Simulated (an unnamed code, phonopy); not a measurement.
## KTaO3: energy less the reference against volume, fitted and tested on a withheld row

System: KTaO3, 1 K, 1 Ta and 3 O in the cell, space group Pm-3m. From the study “KTaO3 (Pm-3m): phonons against volume”.

Method: DFT LDA, scalar-relativistic, plane waves, PAW; PAW set soft_1 (unnamed code). Settings shared by all rows: cutoff 420 eV.

Results; the value marked ? is withheld:

```
volume (Å³/atom)  energy less the reference (meV/atom)
          11.969                                  8.04
          12.154                                  1.98
          12.339                                  0.00
          12.524                                  1.91
          12.709                                  7.24
          12.956                                     ?
```

Q: Fit the rows given and predict the energy less the reference at volume = 12.956 Å³/atom.

**Law.** Energy against volume follows the Birch–Murnaghan form, which is a polynomial in the Eulerian strain: second order (which fixes B′ at 4), a parabola in t = (V/12.524)^(−2/3) − 1. In symbols, E = c0 + c1 t + c2 t², with energy less the reference in meV/atom.

**Fit.** Least squares on 5 rows gives c0 = 1.8747, c1 = -371.454 and c2 = 18653.6.

```
volume (Å³/atom)           t  computed    fit  computed − fit
          11.969    0.030679      8.04  8.036           0.004
          12.154    0.020193      1.98  1.980           0.000
          12.339   0.0099706      0.00  0.025          -0.025
          12.524           0      1.91  1.875           0.035
          12.709  -0.0097281      7.24  7.254          -0.014
```

The slope vanishes at t = 0.009957, so the minimum lies at V = 12.524 × (1 + t)^(−3/2) = 12.34 Å³/atom. There B = V d²E/dV² = (4/9)(1 + t)² (d²E/dt²) / V = 220 GPa.

**Prediction.** At volume = 12.956 Å³/atom, t = -0.022354, so the law predicts 19.500 meV/atom. The computed value is 19.34 meV/atom, 0.160 below the prediction. The row lies beyond the fitted rows, so this is an extrapolation. The miss is 7.8 times the rms residual of the fit, 0.020.

So the prediction fails: the law follows the fitted rows but not this one.

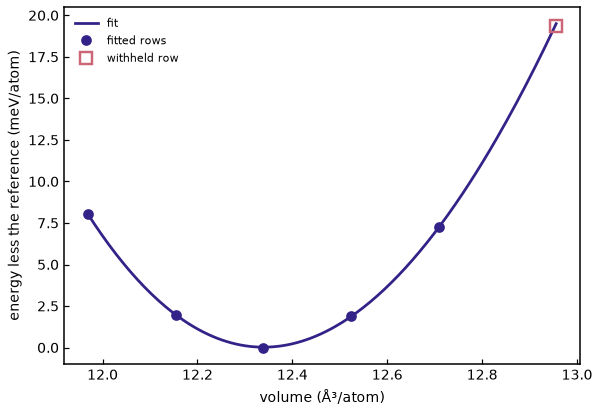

The rows, the fitted law and the withheld row.

Wall times in the study that this comes from, which may hold more runs than are used here (unnamed code, LDA, KTaO3, 5 atoms, cutoff 420 eV), all on 1 × NVIDIA GB200 (shared by up to 2 runs) with 18 threads of Arm Neoverse V2, shared host:

| run | k-mesh | q-mesh | runs | wall time |
| --- | --- | --- | --- | --- |
| SCF | 4×4×4 | – | 1 | 0.8 s |
| cell relaxation | 8×8×8 | – | 2 | 1.4 to 3.7 s each |
| DFPT phonons | 8×8×8 | 2×2×2 | 6 | 8.4 to 12 s each |
| SCF | 8×8×8 | – | 5 | 0.93 to 1 s each |

[Logs are printed without paths, hosts, clocks, repeated set-up lines and the standing remarks that a program may print on its own settings, such as how far it seeks lower states.]

[Hosts, paths, dates, database ids (printed as entryN), source tags and the programs' standing remarks are cut or masked in the printed files.]

[A step with changed settings may run another functional than the one named; its input shows which.]
